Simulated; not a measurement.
## HfF4 (C2/c): relaxation for a chemical potential

A reference phase for chemical potentials: HfF4 (C2/c).

Method: plane-wave PAW DFT, PBEsol; relaxation of a reference phase for chemical potentials; PAW set soft_1.

## 1. Starting point

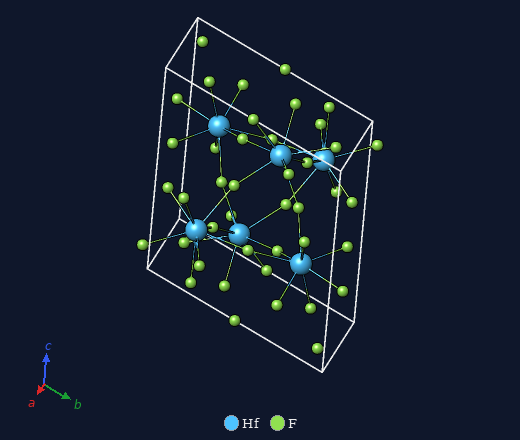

The starting structure, seen slightly off an axis (hafnium blue, fluorine green). Bonds to atoms that aren't drawn are left out. Some periodic images of atoms are drawn too.

## 2. Reference phase

Lattice and positions are set free, within the symmetry that the program keeps.

pbesol/input.yaml reads:

```yaml
crystal:
  lattice:
    - [5.8388612, -4.9256247, 0.0]
    - [5.8388612, 4.9256247, 0.0]
    - [-4.5003578, 0.0, 6.1626035]
  atoms:
    - { symbol: Hf, position: [0.78587223, 0.21412777, 0.25] }
    - { symbol: Hf, position: [0.21412777, 0.78587223, 0.75] }
    - { symbol: Hf, position: [0.63424177, 0.77685535, 0.33352827] }
    - { symbol: Hf, position: [0.22314465, 0.36575823, 0.16647173] }
    - { symbol: Hf, position: [0.36575823, 0.22314465, 0.66647173] }
    - { symbol: Hf, position: [0.77685535, 0.63424177, 0.83352827] }
    - { symbol: F, position: [0.74193764, 0.68279756, 0.10664324] }
    - { symbol: F, position: [0.31720244, 0.25806236, 0.39335676] }
    - { symbol: F, position: [0.25806236, 0.31720244, 0.89335676] }
    - { symbol: F, position: [0.68279756, 0.74193764, 0.60664324] }
    - { symbol: F, position: [0.59852471, 0.18313963, 0.92467262] }
    - { symbol: F, position: [0.81686037, 0.40147529, 0.57532738] }
    - { symbol: F, position: [0.60669625, 0.39330375, 0.75] }
    - { symbol: F, position: [0.39330375, 0.60669625, 0.25] }
    - { symbol: F, position: [0.49792343, 0.73938819, 0.78308668] }
    - { symbol: F, position: [0.26061181, 0.50207657, 0.71691332] }
    - { symbol: F, position: [0.50207657, 0.26061181, 0.21691332] }
    - { symbol: F, position: [0.73938819, 0.49792343, 0.28308668] }
    - { symbol: F, position: [0.2763615, 0.96970536, 0.64960466] }
    - { symbol: F, position: [0.03029464, 0.7236385, 0.85039534] }
    - { symbol: F, position: [0.7236385, 0.03029464, 0.35039534] }
    - { symbol: F, position: [0.96970536, 0.2763615, 0.14960466] }
    - { symbol: F, position: [0.5, 0.0, 0.5] }
    - { symbol: F, position: [0.0, 0.5, 0.0] }
    - { symbol: F, position: [0.93686031, 0.82875857, 0.5443058] }
    - { symbol: F, position: [0.17124143, 0.06313969, 0.9556942] }
    - { symbol: F, position: [0.06313969, 0.17124143, 0.4556942] }
    - { symbol: F, position: [0.82875857, 0.93686031, 0.0443058] }
    - { symbol: F, position: [0.18313963, 0.59852471, 0.42467262] }
    - { symbol: F, position: [0.40147529, 0.81686037, 0.07532738] }
basis:
  ecutwfc: 420
  xc_grid: 2
hamiltonian:
  xc: pbesol
  pseudopotentials: { kind: paw, paw: { folder: soft_1 }, xc_functional: pbe }
kpoints:
  mp_grid: { grid: [4, 4, 5] }
scf:
  occupations: { method: fermi_dirac, width: 0.01 }
  max_iter: 150
output:
  forces: true
  stress: true
relax:
  f_tol: 0.01
  max_steps: 60
  cell: {}
checkpoint:
  write: "../pbesol.run"
  compress: false
  write_wavefunctions: false
  write_every: 100000
```

The run is started by

```console
dft run input.yaml --threads 4 --pin off --max-ram 6594MiB --backend cpu --events-out ev --progress --plain --runs-dir out
```

Numbers of over 12 decimals in the logs are rounded to 6 here.

Output:

```text
[... repeated set-up lines and file paths are left out, and long positions are rounded to six places ...]
Engine: dft, aarch64-unknown-linux-gnu
Pseudopotentials: kind: paw
Pseudopotential: Hf, paw, valence charge 26, recommended cutoff 420 eV (normal), soft_1/Hf.paw
Pseudopotential: F, paw, valence charge 7, recommended cutoff 420 eV (normal), soft_1/F.paw
Functional definition: PBEsol
  exchange = pbesol_x
  correlation = pbesol_c
Crystal: 30 atoms, lattice volume = 354.473 Å³
Basis set: ecut = 420 eV, 6971 PW (Γ), exchange–correlation on 108×108×108 points (8 copies of the dense FFT grid, shifted against one another)
Bands: 195, of which v1, the nominal top of the filled ones, is band 162 counted from 1 (161 counted from 0)
Symmetry: 4 space group operations
Space group: C2/c (ITA 15), of the structure as read, at distance tolerance 7.1e-5 Å
k-points: 27 of 80
Non-local potential: Hf, projectors of the file, l = 0: 3, l = 1: 2, l = 2: 2, l = 3: 3
Non-local potential: F, projectors of the file, l = 0: 2, l = 1: 2, l = 2: 1
PAW form: soft (Blöchl's): semilocal exchange-correlation on the pseudo side does not see the compensation charge
PAW frozen core: Hf, regenerated for the run's functional, and the local potential with it (the file was generated under x = pbe(κ = 0.804, μ = 0.219515), c = pbe(β = 0.066725))
PAW frozen core: F, regenerated for the run's functional, and the local potential with it (the file was generated under x = pbe(κ = 0.804, μ = 0.219515), c = pbe(β = 0.066725))
PAW one-centre angular grid: Hf, 590 points (default); XC on 64 Gauss nodes
PAW one-centre angular grid: F, 110 points (default); XC on 64 Gauss nodes
Initial density: superposition of atomic densities (chi_scale 0.1, normalization cell, long waves kept (reshape's long-wave potential 0.15 eV rms))
Initial wavefunctions: pseudopotential atomic-orbital guess
Functional: x = pbesol(κ = 0.804, μ = 0.123457), c = pbesol(β = 0.046)
SCF iter   1: F=—  HF=-112902.754664 eV  |F-HF|=—  |Δ(HF+E_count)|=         —  Δρ=2.32e-1  dr2=2.06e2  ethr=3.10e-3  ⟨swp⟩=6.0  Hψ=17579  notcnv=0  defer=539
preconditioner: auto → Resta (q_TF=auto, 2.688 Å⁻¹)  ε∞=5.0  [insulator: Δε(μ)=0.882 eV  Ē_g=16.398 eV  σ=0.010 eV  W_gap=1.00  n_scr=118 (ndim 8)  ℏωp=32.8 eV  f_vac=0.129  D(μ)=0.00/eV (n_scr^D=0)  ε∞_Penn≈5.0]
SCF iter   2: F=—  HF=-112857.355324 eV  |F-HF|=—  |Δ(HF+E_count)|=    4.54e1  Δρ=8.46e-2  dr2=1.64e1  ethr=3.10e-3  ⟨swp⟩=4.0  Hψ=14000  notcnv=0  defer=730
SCF iter   3: F=—  HF=-112850.129763 eV  |F-HF|=—  |Δ(HF+E_count)|=    7.23e0  Δρ=3.51e-2  dr2=5.06e0  ethr=3.10e-3  ⟨swp⟩=2.0  Hψ=9663  notcnv=0  defer=730
SCF iter   4: F=—  HF=-112848.868013 eV  |F-HF|=—  |Δ(HF+E_count)|=    1.26e0  Δρ=1.29e-2  dr2=7.74e-1  ethr=1.56e-3  ⟨swp⟩=3.0  Hψ=9146  notcnv=0  defer=730
SCF iter   5: F=—  HF=-112848.793560 eV  |F-HF|=—  |Δ(HF+E_count)|=   7.45e-2  Δρ=5.67e-3  dr2=1.85e-1  ethr=2.39e-4  ⟨swp⟩=2.9  Hψ=9137  notcnv=0  defer=730
SCF iter   6: F=—  HF=-112848.829027 eV  |F-HF|=—  |Δ(HF+E_count)|=   3.55e-2  Δρ=2.10e-3  dr2=1.98e-2  ethr=5.71e-5  ⟨swp⟩=3.0  Hψ=9231  notcnv=0  defer=730
SCF iter   7: F=—  HF=-112848.836140 eV  |F-HF|=—  |Δ(HF+E_count)|=   7.11e-3  Δρ=1.07e-3  dr2=4.91e-3  ethr=6.10e-6  ⟨swp⟩=2.0  Hψ=10610  notcnv=0  defer=730
SCF iter   8: F=—  HF=-112848.841431 eV  |F-HF|=—  |Δ(HF+E_count)|=   5.29e-3  Δρ=1.02e-3  dr2=2.73e-3  ethr=1.52e-6  ⟨swp⟩=2.0  Hψ=9016  notcnv=0  defer=730
SCF iter   9: F=—  HF=-112848.842563 eV  |F-HF|=—  |Δ(HF+E_count)|=   1.13e-3  Δρ=1.81e-4  dr2=1.68e-4  ethr=8.43e-7  ⟨swp⟩=2.0  Hψ=8422  notcnv=0  defer=730
SCF iter  10: F=—  HF=-112848.842807 eV  |F-HF|=—  |Δ(HF+E_count)|=   2.43e-4  Δρ=6.02e-5  dr2=1.14e-5  ethr=5.17e-8  ⟨swp⟩=2.0  Hψ=8283  notcnv=0  defer=730
SCF iter  11: F=—  HF=-112848.843221 eV  |F-HF|=—  |Δ(HF+E_count)|=   4.14e-4  Δρ=5.66e-5  dr2=7.35e-6  ethr=3.53e-9  ⟨swp⟩=2.0  Hψ=8341  notcnv=0  defer=730
SCF iter  12: F=—  HF=-112848.843221 eV  |F-HF|=—  |Δ(HF+E_count)|=   1.04e-7  Δρ=1.16e-5  dr2=5.93e-7  ethr=2.27e-9  ⟨swp⟩=2.0  Hψ=8204  notcnv=0  defer=730
SCF iter  13: F=—  HF=-112848.843222 eV  |F-HF|=—  |Δ(HF+E_count)|=   9.71e-7  Δρ=5.87e-6  dr2=1.16e-7  ethr=3.09e-11  ⟨swp⟩=5.5  Hψ=21209  notcnv=0
SCF iter  14: F=-112848.843222 eV  HF=-112848.843222 eV  |F-HF|=2.65e-8  |Δ(HF+E_count)|=   6.96e-9  Δρ=3.06e-6  dr2=3.06e-8  ethr=3.09e-11  ⟨swp⟩=5.1  Hψ=20215  notcnv=0
SCF 1 converged in 14 iterations: F = -112848.843222 eV  dr2 = 3.06e-8
  greatest PAW one-centre occupation: 0.999 electrons in one spin orbital (limit 2), on the Hf atom at site 5 (counted from 0), in its partial waves of l = 3
relax step   1: F+E_penalty+E_count = -112848.84322213 eV  Δ(F+E_penalty+E_count) = +0.000e0 eV  max|allowed force component| = 5.642e-2 eV/Å  Δτ_max = 0.0000 Å  P = +2.890 GPa  Ω = 354.473 Å³  (14 SCF iters, dr2 threshold 1.00e-7 eV, accepted)
[... the SCF cycles and remarks between the steps are left out from here to the last step ...]
relax step   2: F+E_penalty+E_count = -112848.87450963 eV  Δ(F+E_penalty+E_count) = -3.129e-2 eV  max|allowed force component| = 2.971e-2 eV/Å  Δτ_max = 0.0039 Å  P = -0.017 GPa  Ω = 360.401 Å³  energy of the carried Pulay correction = -1.988e-2 eV  (7 SCF iters, dr2 threshold 3.00e-6 eV, accepted)
relax step   3: F+E_penalty+E_count = -112848.87497825 eV  Δ(F+E_penalty+E_count) = -4.686e-4 eV  max|allowed force component| = 1.139e-2 eV/Å  Δτ_max = 0.0015 Å  P = -0.003 GPa  Ω = 360.301 Å³  energy of the carried Pulay correction = -1.955e-2 eV  (6 SCF iters, dr2 threshold 5.52e-8 eV, accepted)
relax step   4: F+E_penalty+E_count = -112848.87495590 eV  Δ(F+E_penalty+E_count) = +2.234e-5 eV  max|allowed force component| = 7.546e-3 eV/Å  Δτ_max = 0.0004 Å  P = -0.000 GPa  Ω = 360.316 Å³  energy of the carried Pulay correction = -1.960e-2 eV  (6 SCF iters, dr2 threshold 8.11e-9 eV, accepted)
relax step   5: F+E_penalty+E_count = -112848.89742466 eV  Δ(F+E_penalty+E_count) = -2.247e-2 eV  max|allowed force component| = 7.628e-3 eV/Å  Δτ_max = 0.0000 Å  P = +0.133 GPa  Ω = 360.316 Å³  stress off target by 1.55e-1 GPa  SCF on the basis re-selected at this cell (its energy is not comparable with the rows above)  (7 SCF iters)
relax step   6: F+E_penalty+E_count = -112848.89644928 eV  Δ(F+E_penalty+E_count) = +9.754e-4 eV  max|allowed force component| = 1.814e-3 eV/Å  Δτ_max = 0.0014 Å  P = +0.003 GPa  Ω = 360.663 Å³  energy of the carried Pulay correction = -1.165e-3 eV  (7 SCF iters, dr2 threshold 6.00e-8 eV, accepted)
iter 1 solved again at ethr=2.13e-8 eV; its pass at ethr=3.10e-3 eV (dr2=6.90e-5 eV) is discarded
SCF iter   1: F=—  HF=-112848.896935 eV  |F-HF|=—  |Δ(HF+E_count)|=         —  Δρ=4.44e-5  dr2=1.95e-7  ethr=2.13e-8  ⟨swp⟩=4.0  Hψ=36619  notcnv=0
SCF iter   2: F=—  HF=-112848.897461 eV  |F-HF|=—  |Δ(HF+E_count)|=   5.26e-4  Δρ=2.23e-5  dr2=5.42e-8  ethr=6.01e-11  ⟨swp⟩=2.9  Hψ=10091  notcnv=0
SCF iter   3: F=—  HF=-112848.897501 eV  |F-HF|=—  |Δ(HF+E_count)|=   3.94e-5  Δρ=3.75e-6  dr2=8.03e-9  ethr=1.67e-11  ⟨swp⟩=2.0  Hψ=7503  notcnv=0
SCF iter   4: F=—  HF=-112848.897502 eV  |F-HF|=—  |Δ(HF+E_count)|=   8.37e-7  Δρ=4.22e-7  dr2=1.06e-9  ethr=2.48e-12  ⟨swp⟩=2.0  Hψ=8721  notcnv=0
SCF iter   5: F=—  HF=-112848.897502 eV  |F-HF|=—  |Δ(HF+E_count)|=   5.30e-9  Δρ=2.45e-7  dr2=4.24e-10  ethr=1.00e-12  ⟨swp⟩=5.1  Hψ=20720  notcnv=0
SCF iter   6: F=-112848.897502 eV  HF=-112848.897502 eV  |F-HF|=5.82e-11  |Δ(HF+E_count)|=   2.01e-9  Δρ=1.36e-7  dr2=3.14e-11  ethr=1.00e-12  ⟨swp⟩=4.4  Hψ=18559  notcnv=0
SCF 7 converged in 6 iterations: F = -112848.897502 eV  dr2 = 3.14e-11
relax step   7: F+E_penalty+E_count = -112848.89750153 eV  Δ(F+E_penalty+E_count) = -1.052e-3 eV  max|allowed force component| = 1.805e-3 eV/Å  Δτ_max = 0.0000 Å  P = +0.006 GPa  Ω = 360.663 Å³  stress off target by 1.05e-2 GPa  SCF on the basis re-selected at this cell (its energy is not comparable with the rows above)  (6 SCF iters)
basis re-selected at this cell: Δ(F+E_penalty+E_count) = -1.052e-3 eV, ΔP = +0.003 GPa vs the last step (what re-selecting the basis moved, of the pressure what is left beyond the Pulay correction that the steps carried, after the strain that the cell walked [...]
SCF converged after 6 iterations
Free energy (F): -112848.897502 eV
Harris-Foulkes:  -112848.897502 eV  (|F-HF|=5.82e-11)
Internal energy: -112848.897502 eV  (E = F + TS)
E sigma→0 (E₀):  -112848.897502 eV
Fermi energy:    8.080092 eV
--- Per-component energies (eV) ---
  E_band       = -2102.913154
  E_kinetic    = 7132.509454
  E_local      = -62216.589678  (includes V_loc(G=0)·N_el)
  E_nonlocal   = 2536.114067
  E_hartree    = 28216.488811
  E_xc         = -3390.504136
  E_vxc        = -3854.969293  (∫ρ·V_xc dr)
  E_paw        = -50227.675187  (= ΣΔE_a)
  E_vpaw       = -2132.970188  (= ΣTr[D̂ρ^β])
  E_aug_tail   = 0.015842  (compensation charges beyond the density's cutoff)
  E_ewald      = -34907.781634
  E_core_change = 8.524961  (= ΣΔE_core)
  E_smearing   = -0.000000  (= −TS)
  E_closure    = -0.000000  (closes the sum)
  Σ components = -112848.897502   (vs F -112848.897502, Δ=0.00e0)
--- Forces (eV/Å), atoms counted from 1 ---
  atom   1  Hf     0.00000000     0.00060009     0.00000000
  atom   2  Hf    -0.00000000    -0.00060009    -0.00000000
  atom   3  Hf    -0.00082133     0.00180466    -0.00082862
  atom   4  Hf     0.00082133     0.00180466     0.00082862
  atom   5  Hf     0.00082133    -0.00180466     0.00082862
  atom   6  Hf    -0.00082133    -0.00180466    -0.00082862
  atom   7  F      0.00052888    -0.00039910    -0.00033594
  atom   8  F     -0.00052888    -0.00039910     0.00033594
  atom   9  F     -0.00052888     0.00039910     0.00033594
  atom  10  F      0.00052888     0.00039910    -0.00033594
  atom  11  F     -0.00018895     0.00066848    -0.00043500
  atom  12  F      0.00018895     0.00066848     0.00043500
  atom  13  F     -0.00000000     0.00060215     0.00000000
  atom  14  F      0.00000000    -0.00060215    -0.00000000
  atom  15  F     -0.00063731     0.00090952     0.00028107
  atom  16  F      0.00063731     0.00090952    -0.00028107
  atom  17  F      0.00063731    -0.00090952    -0.00028107
  atom  18  F     -0.00063731    -0.00090952     0.00028107
  atom  19  F      0.00024376     0.00009470    -0.00005829
  atom  20  F     -0.00024376     0.00009470     0.00005829
  atom  21  F     -0.00024376    -0.00009470     0.00005829
  atom  22  F      0.00024376    -0.00009470    -0.00005829
  atom  23  F      0.00000000     0.00000000     0.00000000
  atom  24  F      0.00000000    -0.00000000     0.00000000
  atom  25  F     -0.00012634    -0.00044472     0.00044747
  atom  26  F      0.00012634    -0.00044472    -0.00044747
  atom  27  F      0.00012634     0.00044472    -0.00044747
  atom  28  F     -0.00012634     0.00044472     0.00044747
  atom  29  F     -0.00018895    -0.00066848    -0.00043500
  atom  30  F      0.00018895    -0.00066848     0.00043500
  max |Σ_I F_I| component: 1.84e-18 eV/Å
--- Stress (GPa, compression-positive) ---
        0.005202       0.000000       0.003337
        0.000000       0.005567      -0.000000
        0.003337      -0.000000       0.008386
  P = ⅓ Tr σ = 0.0064 GPa (0.064 kbar)
--- Relaxed structure (5 steps of the walk, 5 accepted, 2 SCFs on fresh bases) ---
  F+E_penalty+E_count = -112848.89750153 eV   max|allowed force component| = 1.805e-3 eV/Å   (the final SCF, on the basis selected at the relaxed cell)
  cell:  # Å, volume = 360.6627 Å³
    - [5.872301, -4.949648, 0.00521572]
    - [5.872301, 4.949648, 0.00521572]
    - [-4.520627, 8.353521020884912e-18, 6.200224]
  atoms:
    - { symbol: Hf, position: [0.785894, 0.214106, 0.250000] }
    - { symbol: Hf, position: [0.214106, 0.785894, 0.75] }
    - { symbol: Hf, position: [0.633967, 0.776302, 0.332828] }
    - { symbol: Hf, position: [0.223698, 0.366033, 0.167172] }
    - { symbol: Hf, position: [0.366033, 0.223698, 0.667172] }
    - { symbol: Hf, position: [0.776302, 0.633967, 0.832828] }
    - { symbol: F, position: [0.741469, 0.682398, 0.106086] }
    - { symbol: F, position: [0.317602, 0.258531, 0.393914] }
    - { symbol: F, position: [0.258531, 0.317602, 0.893914] }
    - { symbol: F, position: [0.682398, 0.741469, 0.606086] }
    - { symbol: F, position: [0.598769, 0.183878, 0.925044] }
    - { symbol: F, position: [0.816122, 0.401231, 0.574956] }
    - { symbol: F, position: [0.606561, 0.393439, 0.75] }
    - { symbol: F, position: [0.393439, 0.606561, 0.250000] }
    - { symbol: F, position: [0.497750, 0.739278, 0.782874] }
    - { symbol: F, position: [0.260722, 0.502250, 0.717126] }
    - { symbol: F, position: [0.502250, 0.260722, 0.217126] }
    - { symbol: F, position: [0.739278, 0.497750, 0.282874] }
    - { symbol: F, position: [0.276521, 0.970248, 0.650288] }
    - { symbol: F, position: [0.029752, 0.723479, 0.849712] }
    - { symbol: F, position: [0.723479, 0.029752, 0.349712] }
    - { symbol: F, position: [0.970248, 0.276521, 0.150288] }
    - { symbol: F, position: [0.5, 5.551115123125783e-17, 0.5] }
    - { symbol: F, position: [6.5865281978494394e-18, 0.500000, 0] }
    - { symbol: F, position: [0.936729, 0.828354, 0.544053] }
    - { symbol: F, position: [0.171646, 0.063271, 0.955947] }
    - { symbol: F, position: [0.063271, 0.171646, 0.455947] }
    - { symbol: F, position: [0.828354, 0.936729, 0.044053] }
    - { symbol: F, position: [0.183878, 0.598769, 0.425044] }
    - { symbol: F, position: [0.401231, 0.816122, 0.074956] }
```

The job ended after 4 min (4 threads of Arm Neoverse V2, shared host; peak memory 2.3 GiB; 16 min of CPU time).

The steps of the relaxation:

```csv
step,energy less that of the first step (eV),largest force component (eV/Å),pressure (GPa),volume (Å³)
1,0.0000,0.0564,2.89,354.47
2,-0.0313,0.0297,-0.02,360.40
3,-0.0318,0.0114,0.00,360.30
4,-0.0317,0.0075,0.00,360.32
5,-0.0542,0.0076,0.13,360.32
6,-0.0532,0.0018,0.00,360.66
7*,-0.0543,0.0018,0.01,360.66
```

Relaxation steps marked * repeat the geometry before them on a plane-wave basis chosen anew for their cell, so energy and pressure can jump there. The log counts 2 steps on a newly chosen plane-wave basis, not all of them marked here; energy and pressure can jump at such steps.

The run keeps the 4 symmetry operations that it works with, so distortions that break them were not tested.

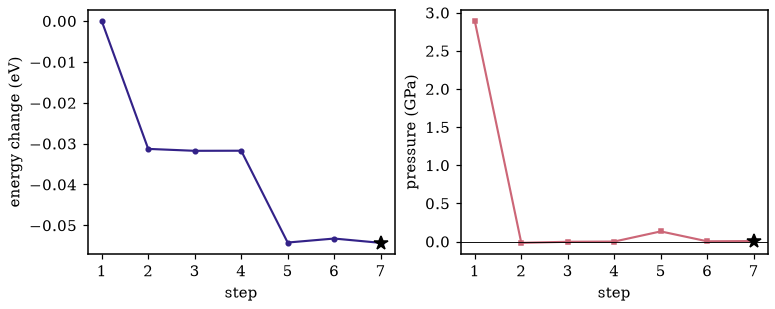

Energy and pressure along the relaxation. Stars mark steps on a basis chosen anew.

```csv
cell as run,before,after,change
a (Å),7.639,7.680,+0.5 %
b (Å),7.639,7.680,+0.5 %
c (Å),7.631,7.673,+0.6 %
α (°),116.79,116.74,-0.0 %
β (°),116.79,116.74,-0.0 %
γ (°),80.30,80.25,-0.1 %
volume (Å³/atom),11.82,12.02,+1.7 %
```

The relaxed structure:

```
Hf F
1.0
     5.87230   -4.94965    0.00522
     5.87230    4.94965    0.00522
    -4.52063    0.00000    6.20022
Hf F
6 24
Direct
  0.78589 0.21411 0.25000
  0.21411 0.78589 0.75000
  0.63397 0.77630 0.33283
  0.22370 0.36603 0.16717
  0.36603 0.22370 0.66717
  0.77630 0.63397 0.83283
  0.74147 0.68240 0.10609
  0.31760 0.25853 0.39391
  0.25853 0.31760 0.89391
  0.68240 0.74147 0.60609
  0.59877 0.18388 0.92504
  0.81612 0.40123 0.57496
  0.60656 0.39344 0.75000
  0.39344 0.60656 0.25000
  0.49775 0.73928 0.78287
  0.26072 0.50225 0.71713
  0.50225 0.26072 0.21713
  0.73928 0.49775 0.28287
  0.27652 0.97025 0.65029
  0.02975 0.72348 0.84971
  0.72348 0.02975 0.34971
  0.97025 0.27652 0.15029
  0.50000 0.00000 0.50000
  0.00000 0.50000 0.00000
  0.93673 0.82835 0.54405
  0.17165 0.06327 0.95595
  0.06327 0.17165 0.45595
  0.82835 0.93673 0.04405
  0.18388 0.59877 0.42504
  0.40123 0.81612 0.07496
```

This step gave:

| Property | Result |
| --- | --- |
| energy per atom on the program's zero | -3761.6299 eV |

The relaxation ends with a largest force component of 0.0018 eV/Å and a pressure of 0.01 GPa.

## 3. Outcome

```json
{"formation energy from Hf (hcp) and F (F2 molecule)": "-3.749 eV/atom", "volume per atom, start and end": "11.82 and 12.02 Å³", "cell vectors at the end, lengths": "7.680, 7.680, 7.673 Å"}
```

In words: The cell grew by 1.7 % in volume. First to last step the energy falls by 0.054 eV, across changes of basis; the largest move, 0.005 Å, is that of F29 and 3 other atoms alike. The energy per atom is on the program's own zero and has a meaning only in differences between runs alike.

[Logs are printed without paths, hosts, clocks, repeated set-up lines and the standing remarks that a program may print on its own settings, such as how far it seeks lower states.]

[Elemental Th, Pa, Ac and Ra were run at their measured lattice, without relaxation.]

[Hosts, paths, dates, database ids (printed as entryN), source tags and the programs' standing remarks are cut or masked in the printed files.]
